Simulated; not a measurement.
**AsH₂ (doublet): wave-function methods side by side at distance As1–H3 = 1.233 Å, cc-pVDZ**

Aim: climb from Hartree-Fock through coupled cluster and multireference methods for AsH₂ (doublet) at one geometry and basis, and see what each rung misses.

The runs use an electronic-structure code, Gaussian basis; cc-pVDZ, core rule «outside noble gas», up to 14 orbitals frozen.

To be run: UHF; CCSD(T) on ROHF; CCSD(T) on UHF; BCCD(T) on ROHF; CISD as a restricted active space (open shells left free, so some higher excitations enter); CCSDT(Q) on ROHF; CCSDT(Q) on UHF; CASSCF and MRCISD+Q, 3 electrons in 3 orbitals; CASSCF and NEVPT2, 3 electrons in 3 orbitals; CASSCF and MRCISD+Q, 7 electrons in 6 orbitals; CASSCF and NEVPT4(SD), 7 electrons in 6 orbitals; CASSCF and NEVPT2, 7 electrons in 6 orbitals; Full CI.

17 further runs of the same task are left out: 13 that didn't finish, 4 set aside as unsound or not needed. Runs told in other sessions of the task aren't counted.

## 1. The system

The geometry derives from a PBE0/def2-TZVP stationary point (not a proven minimum). One bond is set to the value named and the two fragments are kept rigid. No spin-orbit coupling is included. The filled d shell of As may be among the frozen orbitals whatever the setting's name suggests.

3 atoms, charge 0, spin multiplicity 2.

Atoms are counted from 1 here; the program's logs count them from 0.

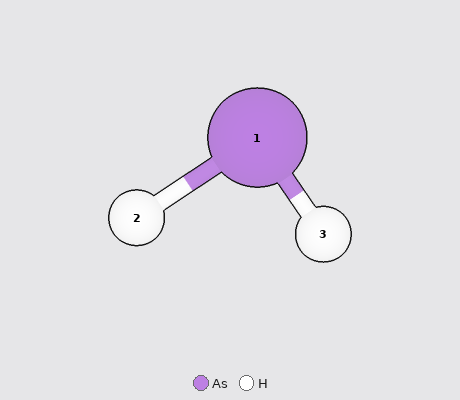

The structure; arsenic purple, hydrogen white; atoms are numbered from 1 in the order of the file.

In the tables R marks a restricted open-shell determinant and U an unrestricted one; 'pair' is the active space of 3 electrons in 3 orbitals; 'valence' is the active space of 7 electrons in 6 orbitals; energies count from the table's Hartree-Fock row.

## 2. UHF

Contents of in.yaml:

```yaml
crystal:
  periodic: [false, false, false]
  atoms:
    - {symbol: As, position_ang: [0.000000, -0.025403, 0.002734]}
    - {symbol: H, position_ang: [0.000000, 1.047202, -1.083161]}
    - {symbol: H, position_ang: [0.000000, 0.841067, 0.879956]}
basis:
  gaussian: {orbitals: cc-pVDZ}
magnetization: {spin_polarized: true, initial_magnetization: 1}
hamiltonian: {xc: hf}
output: {orbitals: {seedname: orbitals}}
```

Launch:

```sh
dft run in.yaml --threads 1 --pin off --events-out ev --progress --plain --max-ram 2393MiB
```

The program printed:

```text
Functional definition: HF
  name "HF"
  cite "Fock, Z. Phys. 61, 126 (1930) doi:10.1007/BF01340294"
  parent pbe
  exchange = exact_x
  correlation = 0
415 factors; integrals over basis functions are off by at most 1.1e-3 eV
mean field evaluation 1: about -60824.2355 eV, gradient 6.2e0 eV
mean field evaluation 2: about -60824.2371 eV, gradient 6.2e0 eV
mean field evaluation 4: about -60824.6464 eV, gradient 4.2e-1 eV
mean field evaluation 8: about -60824.6496 eV, gradient 1.6e-5 eV
mean field -60824.64962446 eV, -2235.2646452708 hartree, gradient 1.6e-5 eV, S^2 0.761700; 0 other end points of the search recorded, 0 dependent functions left out
reference -60824.64962446 eV, -2235.2646452708 hartree; 18, 17 occupied and 19, 20 virtual orbitals, 415 factors
Total energy: -60824.64962446 eV, -2235.2646452708 hartree
```

Wall time 0.33 s (1 thread of Arm Neoverse V2, shared host).

From the report: ⟨S²⟩ of the determinant 0.762 (pure doublet: 0.75).

## 3. CCSD(T) on ROHF

Changes to in.yaml since step 2:

```diff
@@ -8,4 +8,4 @@
   gaussian: {orbitals: cc-pVDZ}
-magnetization: {spin_polarized: true, initial_magnetization: 1}
-hamiltonian: {xc: hf}
-output: {orbitals: {seedname: orbitals}}
+magnetization: {spin_polarized: false, initial_magnetization: 1}
+correlation: {method: ccsd_t, electrons: outside_noble_gas}
+output: {forces: true}
```

Launched as before.

The program printed (excerpt; [...] marks lines left out):

```text
Functional definition: HF
  name "HF"
  cite "Fock, Z. Phys. 61, 126 (1930) doi:10.1007/BF01340294"
  parent pbe
[...]
415 factors; integrals over basis functions are off by at most 1.1e-3 eV
[...]
mean field -60824.54320999 eV, -2235.2607346108 hartree, gradient 7.1e-6 eV, S^2 0.750000; 1 other end points of the search recorded, 0 dependent functions left out
determinant -60824.54320999 eV, -2235.2607346108 hartree, with singles and doubles -60827.92719656 eV, -2235.3850938235 hartree
determinant -60821.54452674 eV, -2235.1505350340 hartree, with singles and doubles -60825.01592415 eV, -2235.2781065358 hartree
14 core orbitals not correlated: weight in the atoms' cores, before any rotation towards them, 0.999 or more for the frozen orbitals, at most 0.000 for the correlated occupied ones
reference -60824.54320999 eV, -2235.2607346108 hartree; 4, 3 occupied and 19, 20 virtual orbitals, 415 factors
second order -2.70078368 eV of doubles, -0.06226361 eV of singles
cycle   1  -3.38404345 eV  change   -5.7e-5 eV  update   1.5e-4
[...]
cycle   6  -3.38407230 eV  change   -5.0e-7 eV  update   8.6e-7
perturbative correction -0.06335123 eV, -0.0023281146 hartree
[...]
Total energy: -60827.99063351 eV, -2235.3874250886 hartree
Atom 0 at     0.000000    -0.025403     0.002734 Å, force     0.000000    -7.699960    -7.809549 eV/Å
Atom 1 at     0.000000     1.047202    -1.083161 Å, force     0.000000     0.012591    -0.178917 eV/Å
Atom 2 at     0.000000     0.841067     0.879956 Å, force    -0.000000     7.687369     7.988466 eV/Å
Dipole moment:    -0.000000     0.136193     0.072790 e Å
```

Run time: 1.2 s. Hardware: 1 thread of Arm Neoverse V2, shared host.

From the report: correlation -3.4474 eV; T1 0.016; largest double amplitude 0.06.

## 4. CCSD(T) on UHF

Changes to in.yaml since step 3:

```diff
@@ -8,3 +8,3 @@
   gaussian: {orbitals: cc-pVDZ}
-magnetization: {spin_polarized: false, initial_magnetization: 1}
+magnetization: {spin_polarized: true, initial_magnetization: 1}
 correlation: {method: ccsd_t, electrons: outside_noble_gas}
```

The command is unchanged.

The program printed (excerpt; [...] marks lines left out):

```text
Functional definition: HF
  name "HF"
  cite "Fock, Z. Phys. 61, 126 (1930) doi:10.1007/BF01340294"
  parent pbe
[...]
415 factors; integrals over basis functions are off by at most 1.1e-3 eV
[...]
mean field -60824.64962446 eV, -2235.2646452708 hartree, gradient 2.6e-6 eV, S^2 0.761700; 1 other end points of the search recorded, 0 dependent functions left out
determinant -60824.64962446 eV, -2235.2646452708 hartree, with singles and doubles -60827.93212316 eV, -2235.3852748729 hartree
determinant -60821.66203208 eV, -2235.1548532759 hartree, with singles and doubles -60825.02106448 eV, -2235.2782954395 hartree
14 core orbitals not correlated: weight in the atoms' cores, before any rotation towards them, 0.999 or more for the frozen orbitals, at most 0.000 for the correlated occupied ones
reference -60824.64962446 eV, -2235.2646452708 hartree; 4, 3 occupied and 19, 20 virtual orbitals, 415 factors
second order -2.65021835 eV of doubles, -0.00000000 eV of singles
cycle   1  -3.28255195 eV  change   -5.3e-5 eV  update   1.6e-4
[...]
cycle   6  -3.28258019 eV  change   -7.6e-7 eV  update   8.2e-7
perturbative correction -0.06138134 eV, -0.0022557228 hartree
[...]
Total energy: -60827.99358600 eV, -2235.3875335904 hartree
Atom 0 at     0.000000    -0.025403     0.002734 Å, force    -0.000000    -7.699421    -7.809687 eV/Å
Atom 1 at     0.000000     1.047202    -1.083161 Å, force    -0.000000     0.012272    -0.178766 eV/Å
Atom 2 at     0.000000     0.841067     0.879956 Å, force     0.000000     7.687149     7.988453 eV/Å
Dipole moment:     0.000000     0.136219     0.072805 e Å
```

Wall time 1.3 s (1 thread of Arm Neoverse V2, shared host).

From the report: ⟨S²⟩ of the determinant 0.762 (pure doublet: 0.75); correlation -3.3440 eV; T1 0.010; largest double amplitude 0.06.

## 5. BCCD(T) on ROHF

Changes to in.yaml since step 4:

```diff
@@ -8,4 +8,3 @@
   gaussian: {orbitals: cc-pVDZ}
-magnetization: {spin_polarized: true, initial_magnetization: 1}
-correlation: {method: ccsd_t, electrons: outside_noble_gas}
-output: {forces: true}
+magnetization: {spin_polarized: false, initial_magnetization: 1}
+correlation: {method: bccd_t, electrons: outside_noble_gas}
```

Launched as before.

The program printed (excerpt; [...] marks lines left out):

```text
Functional definition: HF
  name "HF"
  cite "Fock, Z. Phys. 61, 126 (1930) doi:10.1007/BF01340294"
  parent pbe
[...]
415 factors; integrals over basis functions are off by at most 1.1e-3 eV
[...]
mean field -60824.54320999 eV, -2235.2607346108 hartree, gradient 7.1e-6 eV, S^2 0.750000; 1 other end points of the search recorded, 0 dependent functions left out
determinant -60824.54320999 eV, -2235.2607346108 hartree, with singles and doubles -60827.92719656 eV, -2235.3850938235 hartree
determinant -60821.54452674 eV, -2235.1505350340 hartree, with singles and doubles -60825.01592415 eV, -2235.2781065358 hartree
14 core orbitals not correlated: weight in the atoms' cores, before any rotation towards them, 0.999 or more for the frozen orbitals, at most 0.000 for the correlated occupied ones
reference -60824.54320999 eV, -2235.2607346108 hartree; 4, 3 occupied and 19, 20 virtual orbitals, 415 factors
second order -2.70078368 eV of doubles, -0.06226361 eV of singles
cycle   1  -3.38471220 eV  change   -7.3e-4 eV  update   1.6e-3
[...]
cycle   7  -3.38398732 eV  change   -2.0e-6 eV  update   3.7e-6
perturbative correction -0.06354493 eV, -0.0023352331 hartree
Total energy: -60827.99074224 eV, -2235.3874290843 hartree
```

Run time: 0.84 s. Hardware: 1 thread of Arm Neoverse V2, shared host.

From the report: correlation -3.4475 eV; largest double amplitude 0.06.

## 6. CISD as a restricted active space (open shells left free, so some higher excitations enter)

Changes to in.yaml since step 5:

```diff
@@ -9,2 +9,2 @@
 magnetization: {spin_polarized: false, initial_magnetization: 1}
-correlation: {method: bccd_t, electrons: outside_noble_gas}
+correlation: {active_space: {ras: {orbitals: [3, 1, 19], electrons: 7, max_holes: 2, max_particles: 2}, fixed_orbitals: true}}
```

Launched as before.

The program printed:

```text
Functional definition: HF
  name "HF"
  cite "Fock, Z. Phys. 61, 126 (1930) doi:10.1007/BF01340294"
  parent pbe
  exchange = exact_x
  correlation = 0
415 factors; integrals over basis functions are off by at most 1.1e-3 eV
mean field evaluation 1: about -60824.2272 eV, gradient 7.6e0 eV
mean field evaluation 2: about -60824.2286 eV, gradient 7.6e0 eV
mean field evaluation 4: about -60824.5420 eV, gradient 4.2e-1 eV
mean field evaluation 8: about -60824.5432 eV, gradient 9.4e-7 eV
mean field -60824.54320999 eV, -2235.2607346108 hartree, gradient 7.1e-6 eV, S^2 0.750000; 0 other end points of the search recorded, 0 dependent functions left out
reference -60824.54320999 eV, -2235.2607346108 hartree; 18, 17 occupied and 19, 20 virtual orbitals, 415 factors
state -60827.80525480 eV, -2235.3806125467 hartree
Total energy: -60827.80525480 eV, -2235.3806125467 hartree
```

Wall time 0.54 s (1 thread of Arm Neoverse V2, shared host).

From the report: 4,989 determinants.

## 7. CCSDT(Q) on ROHF

Changes to in.yaml since step 6:

```diff
@@ -9,2 +9,2 @@
 magnetization: {spin_polarized: false, initial_magnetization: 1}
-correlation: {active_space: {ras: {orbitals: [3, 1, 19], electrons: 7, max_holes: 2, max_particles: 2}, fixed_orbitals: true}}
+correlation: {method: ccsdt_q, electrons: outside_noble_gas}
```

Launched as before.

The program printed (excerpt; [...] marks lines left out):

```text
Functional definition: HF
  name "HF"
  cite "Fock, Z. Phys. 61, 126 (1930) doi:10.1007/BF01340294"
  parent pbe
[...]
715 factors; integrals over basis functions are off by at most 2.4e-7 eV
[...]
mean field -60824.54328680 eV, -2235.2607374338 hartree, gradient 1.8e-6 eV, S^2 0.750000; 1 other end points of the search recorded, 0 dependent functions left out
determinant -60824.54328680 eV, -2235.2607374338 hartree, with singles and doubles -60827.92727922 eV, -2235.3850968615 hartree
determinant -60821.54460055 eV, -2235.1505377466 hartree, with singles and doubles -60825.01600534 eV, -2235.2781095197 hartree
14 core orbitals not correlated: weight in the atoms' cores, before any rotation towards them, 0.999 or more for the frozen orbitals, at most 0.000 for the correlated occupied ones
reference -60824.54328680 eV, -2235.2607374338 hartree; 4, 3 occupied and 19, 20 virtual orbitals, 715 factors
second order -2.70080450 eV of doubles, -0.06226359 eV of singles
cycle   1  -3.23128663 eV  change   -4.7e-1 eV  update   5.1e-2
[...]
cycle  14  -3.45987472 eV  change   -2.1e-7 eV  update   1.9e-7
perturbative correction -0.00232245 eV, -0.0000853486 hartree
Total energy: -60828.00548398 eV, -2235.3879708333 hartree
```

It took 3.1 s on 1 thread of Arm Neoverse V2, shared host.

From the report: correlation -3.4622 eV; T1 0.016; largest double amplitude 0.06.

## 8. CCSDT(Q) on UHF

Changes to in.yaml since step 7:

```diff
@@ -8,3 +8,3 @@
   gaussian: {orbitals: cc-pVDZ}
-magnetization: {spin_polarized: false, initial_magnetization: 1}
+magnetization: {spin_polarized: true, initial_magnetization: 1}
 correlation: {method: ccsdt_q, electrons: outside_noble_gas}
```

Same command.

The program printed (excerpt; [...] marks lines left out):

```text
Functional definition: HF
  name "HF"
  cite "Fock, Z. Phys. 61, 126 (1930) doi:10.1007/BF01340294"
  parent pbe
[...]
715 factors; integrals over basis functions are off by at most 2.4e-7 eV
[...]
mean field -60824.64970131 eV, -2235.2646480949 hartree, gradient 2.4e-6 eV, S^2 0.761700; 1 other end points of the search recorded, 0 dependent functions left out
determinant -60824.64970131 eV, -2235.2646480949 hartree, with singles and doubles -60827.93220587 eV, -2235.3852779125 hartree
determinant -60821.66210669 eV, -2235.1548560176 hartree, with singles and doubles -60825.02114561 eV, -2235.2782984211 hartree
14 core orbitals not correlated: weight in the atoms' cores, before any rotation towards them, 0.999 or more for the frozen orbitals, at most 0.000 for the correlated occupied ones
reference -60824.64970131 eV, -2235.2646480949 hartree; 4, 3 occupied and 19, 20 virtual orbitals, 715 factors
second order -2.65023888 eV of doubles, -0.00000000 eV of singles
cycle   1  -3.11753707 eV  change   -4.7e-1 eV  update   5.3e-2
[...]
cycle  14  -3.35640137 eV  change   -1.7e-7 eV  update   2.1e-7
perturbative correction -0.00226839 eV, -0.0000833620 hartree
Total energy: -60828.00837107 eV, -2235.3880769320 hartree
```

It took 2.9 s on 1 thread of Arm Neoverse V2, shared host.

From the report: ⟨S²⟩ of the determinant 0.762 (pure doublet: 0.75); correlation -3.3587 eV; T1 0.010; largest double amplitude 0.06.

## 9. CASSCF and MRCISD+Q, 3 electrons in 3 orbitals

Changes to in.yaml since step 8:

```diff
@@ -8,3 +8,3 @@
   gaussian: {orbitals: cc-pVDZ}
-magnetization: {spin_polarized: true, initial_magnetization: 1}
-correlation: {method: ccsdt_q, electrons: outside_noble_gas}
+magnetization: {spin_polarized: false, initial_magnetization: 1}
+correlation: {method: fic_mrcisd_q, electrons: outside_noble_gas, active_space: {window: {electrons: 3, orbitals: 3}}}
```

Launched as before.

The program printed (excerpt; [...] marks lines left out):

```text
Functional definition: HF
  name "HF"
  cite "Fock, Z. Phys. 61, 126 (1930) doi:10.1007/BF01340294"
  parent pbe
[...]
415 factors; integrals over basis functions are off by at most 1.1e-3 eV
[...]
mean field -60824.54320999 eV, -2235.2607346108 hartree, gradient 7.1e-6 eV, S^2 0.750000; 0 other end points of the search recorded, 0 dependent functions left out
reference -60824.54320999 eV, -2235.2607346108 hartree; 18, 17 occupied and 19, 20 virtual orbitals, 415 factors
state -60824.99004062 eV, -2235.2771553336 hartree
contracted CI cycle   1: correlation 0.00000000 eV, 0.0000000000 hartree, residual 1.28e1 eV
contracted CI cycle   2: correlation -2.77725683 eV, -0.1020623059 hartree, residual 2.08e0 eV
contracted CI cycle   3: correlation -2.85896303 eV, -0.1050649535 hartree, residual 5.72e-1 eV
contracted CI cycle   4: correlation -2.86585767 eV, -0.1053183269 hartree, residual 2.00e-1 eV
contracted CI cycle   5: correlation -2.86667809 eV, -0.1053484768 hartree, residual 7.18e-2 eV
contracted CI cycle   6: correlation -2.86678864 eV, -0.1053525394 hartree, residual 2.63e-2 eV
contracted CI cycle   7: correlation -2.86680142 eV, -0.1053530089 hartree, residual 8.41e-3 eV
contracted CI cycle   8: correlation -2.86680273 eV, -0.1053530573 hartree, residual 2.59e-3 eV
contracted CI cycle   9: correlation -2.86680286 eV, -0.1053530621 hartree, residual 7.90e-4 eV
state -60824.99004062 eV, -2235.2771553336 hartree; corrected -60828.02377367 eV, -2235.3886429672 hartree
Total energy: -60828.02377367 eV, -2235.3886429672 hartree
```

Wall time 0.78 s (1 thread of Arm Neoverse V2, shared host).

From the report: 5 determinants; active occupations 1.97, 1.00, 0.03.

## 10. CASSCF and NEVPT2, 3 electrons in 3 orbitals

Changes to in.yaml since step 9:

```diff
@@ -9,2 +9,2 @@
 magnetization: {spin_polarized: false, initial_magnetization: 1}
-correlation: {method: fic_mrcisd_q, electrons: outside_noble_gas, active_space: {window: {electrons: 3, orbitals: 3}}}
+correlation: {method: sc_nevpt2, electrons: outside_noble_gas, active_space: {window: {electrons: 3, orbitals: 3}}}
```

The command is unchanged.

The program printed:

```text
Functional definition: HF
  name "HF"
  cite "Fock, Z. Phys. 61, 126 (1930) doi:10.1007/BF01340294"
  parent pbe
  exchange = exact_x
  correlation = 0
415 factors; integrals over basis functions are off by at most 1.1e-3 eV
mean field evaluation 1: about -60824.2272 eV, gradient 7.6e0 eV
mean field evaluation 2: about -60824.2286 eV, gradient 7.6e0 eV
mean field evaluation 4: about -60824.5420 eV, gradient 4.2e-1 eV
mean field evaluation 8: about -60824.5432 eV, gradient 9.4e-7 eV
mean field -60824.54320999 eV, -2235.2607346108 hartree, gradient 7.1e-6 eV, S^2 0.750000; 0 other end points of the search recorded, 0 dependent functions left out
reference -60824.54320999 eV, -2235.2607346108 hartree; 18, 17 occupied and 19, 20 virtual orbitals, 415 factors
state -60824.99004062 eV, -2235.2771553336 hartree
state -60824.99004062 eV, -2235.2771553336 hartree; corrected -60827.34981694 eV, -2235.3638755138 hartree
Total energy: -60827.34981694 eV, -2235.3638755138 hartree
```

Run time: 0.63 s. Hardware: 1 thread of Arm Neoverse V2, shared host.

From the report: 5 determinants; active occupations 1.97, 1.00, 0.03.

## 11. CASSCF and MRCISD+Q, 7 electrons in 6 orbitals

Changes to in.yaml since step 10:

```diff
@@ -9,2 +9,2 @@
 magnetization: {spin_polarized: false, initial_magnetization: 1}
-correlation: {method: sc_nevpt2, electrons: outside_noble_gas, active_space: {window: {electrons: 3, orbitals: 3}}}
+correlation: {method: fic_mrcisd_q, electrons: outside_noble_gas, active_space: {window: {electrons: 7, orbitals: 6}, shells: [{species: As, l: s, shell: 4}, {species: As, l: p, shell: 4}, {species: H, l: s, shell: 1}]}}
```

The command is unchanged.

The program printed (excerpt; [...] marks lines left out):

```text
Functional definition: HF
  name "HF"
  cite "Fock, Z. Phys. 61, 126 (1930) doi:10.1007/BF01340294"
  parent pbe
[...]
715 factors; integrals over basis functions are off by at most 2.4e-7 eV
[...]
mean field -60824.54328680 eV, -2235.2607374338 hartree, gradient 1.8e-6 eV, S^2 0.750000; 0 other end points of the search recorded, 0 dependent functions left out
reference -60824.54328680 eV, -2235.2607374338 hartree; 18, 17 occupied and 19, 20 virtual orbitals, 715 factors
state -60825.42157854 eV, -2235.2930140598 hartree
contracted CI cycle   1: correlation 0.00000000 eV, 0.0000000000 hartree, residual 1.21e1 eV
contracted CI cycle   2: correlation -2.38942247 eV, -0.0878096561 hartree, residual 2.36e0 eV
contracted CI cycle   3: correlation -2.47575535 eV, -0.0909823310 hartree, residual 4.40e-1 eV
contracted CI cycle   4: correlation -2.47901384 eV, -0.0911020782 hartree, residual 1.08e-1 eV
contracted CI cycle   5: correlation -2.47920987 eV, -0.0911092823 hartree, residual 2.47e-2 eV
contracted CI cycle   6: correlation -2.47921971 eV, -0.0911096439 hartree, residual 5.61e-3 eV
contracted CI cycle   7: correlation -2.47922020 eV, -0.0911096618 hartree, residual 1.25e-3 eV
contracted CI cycle   8: correlation -2.47922022 eV, -0.0911096627 hartree, residual 2.78e-4 eV
state -60825.42157854 eV, -2235.2930140598 hartree; corrected -60828.01958282 eV, -2235.3884889561 hartree
Total energy: -60828.01958282 eV, -2235.3884889561 hartree
Checks for a lower state left out: starts, orbital_swaps
```

It took 1.2 s on 1 thread of Arm Neoverse V2, shared host.

From the report: 150 determinants; active occupations 1.99, 1.99, 1.97, 1.00, 0.03, 0.02.

## 12. CASSCF and NEVPT4(SD), 7 electrons in 6 orbitals

Contents of in.yaml:

```yaml
crystal:
  periodic: [false, false, false]
  atoms:
    - {symbol: As, position_ang: [0.000000, -0.025403, 0.002734]}
    - {symbol: H, position_ang: [0.000000, 1.047202, -1.083161]}
    - {symbol: H, position_ang: [0.000000, 0.841067, 0.879956]}
basis:
  gaussian: {orbitals: cc-pVDZ}
magnetization: {spin_polarized: false, initial_magnetization: 1}
correlation: {method: fic_nevpt4_sd, electrons: outside_noble_gas, active_space: {window: {electrons: 7, orbitals: 6}, shells: [{species: As, l: s, shell: 4}, {species: As, l: p, shell: 4}, {species: H, l: s, shell: 1}]}}
```

Same command.

The program printed:

```text
Functional definition: HF
  name "HF"
  cite "Fock, Z. Phys. 61, 126 (1930) doi:10.1007/BF01340294"
  parent pbe
  exchange = exact_x
  correlation = 0
715 factors; integrals over basis functions are off by at most 2.4e-7 eV
mean field evaluation 1: about -60824.2151 eV, gradient 7.6e0 eV
mean field evaluation 2: about -60824.2274 eV, gradient 7.6e0 eV
mean field evaluation 4: about -60824.5422 eV, gradient 4.2e-1 eV
mean field evaluation 8: about -60824.5433 eV, gradient 4.4e-5 eV
mean field -60824.54328680 eV, -2235.2607374338 hartree, gradient 1.8e-6 eV, S^2 0.750000; 0 other end points of the search recorded, 0 dependent functions left out
reference -60824.54328680 eV, -2235.2607374338 hartree; 18, 17 occupied and 19, 20 virtual orbitals, 715 factors
state -60825.42157854 eV, -2235.2930140598 hartree
state -60825.42157854 eV, -2235.2930140598 hartree; corrected -60827.95092992 eV, -2235.3859660087 hartree
Total energy: -60827.95092992 eV, -2235.3859660087 hartree
Checks for a lower state left out: starts, orbital_swaps
```

Run time: 1.2 s. Hardware: 1 thread of Arm Neoverse V2, shared host.

From the report: 150 determinants; active occupations 1.99, 1.99, 1.97, 1.00, 0.03, 0.02.

(Continued in part 2 of 2.)
